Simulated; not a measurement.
# Charge states of O_i in La₂O₃

An O interstitial, placed in a void with 4 neighbours (O_i) in La₂O₃ (P3̄m1), in a supercell of 90 atoms. The total energies were computed with PBEsol. Formation energies are given under La-rich conditions. Each straight piece belongs to one charge state, whose charge is the slope; dots mark the transition levels.

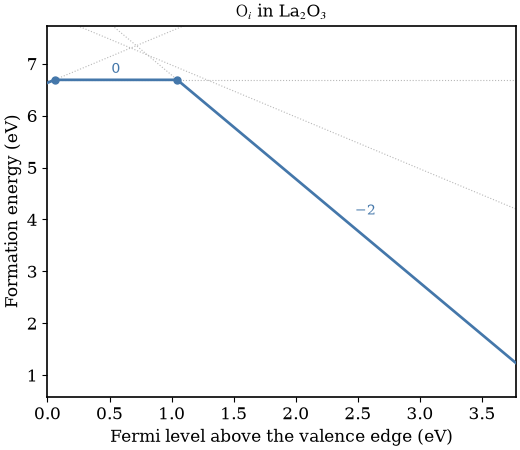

From the valence edge to the conduction edge the lowest charge state goes +1 → 0 → −2. The transition levels are ε(+1/0) = 0.06 eV and ε(0/−2) = 1.05 eV, counted from the valence edge. −1 is never the lowest state: the defect goes from 0 straight to −2, which is called negative-U behaviour. ε(+1/0) lies so close to a band edge that a cell of 90 atoms can't tell it from a shallow level.

Charge states from +1 to −2 were run. Only this site was run; in some charge states another one may be lower. Charged states carry corrections for the periodic images and the potential's zero, of up to 0.11 eV. The gap of 3.77 eV is that of PBEsol, which is as a rule too small; with a hybrid functional levels can move by an eV or more too. Compounds other than the host aren't considered in these limits.

Measured cost of this study's runs, whether or not they are used above, all on 4 threads of Arm Neoverse V2, shared host:

| run | level | formula | atoms | charge | k-mesh | cutoff | runs | wall time |
| --- | --- | --- | --- | --- | --- | --- | --- | --- |
| relaxation of atoms | PBEsol | La36O55 | 91 | -2 to 0 | 1×1×1 | 420 eV | 2 | 4.8 to 12 min each |
| relaxation of atoms | PBEsol, spin-polarised | La36O55 | 91 | -2 to +1 | 1×1×1 | 420 eV | 4 | 15 to 43 min each |
| relaxation of atoms | PBEsol | La2O3 | 5 in the unit cell | 0 | 1×1×1 | 420 eV | 1 | 48 s |
| SCF and bands | PBEsol | La2O3 | 5 | 0 | 8×8×5 | 420 eV | 2 | 4.3 to 4.7 s each |
| SCF, from a saved state | PBEsol | La36O55 | 91 | -2 to 0 | 2×2×2 | 420 eV | 6 | 5.1 to 9.7 min each |
| SCF and fields at the nuclei, from a saved state | PBEsol, spin-polarised | La36O55 | 91 | -2 to +1 | 2×2×2 | 420 eV | 4 | 11 to 15 min each |
| SCF | PBEsol | La2O3 | 90 | 0 | 2×2×2 | 420 eV | 1 | 2.1 min |
| place-levels (post-processing) | PBEsol | La36O55 | 91 | 0 | – | – | 1 | 0.76 s |

Each time is that of one step. Some steps read the files of earlier runs, which need not all be listed here.
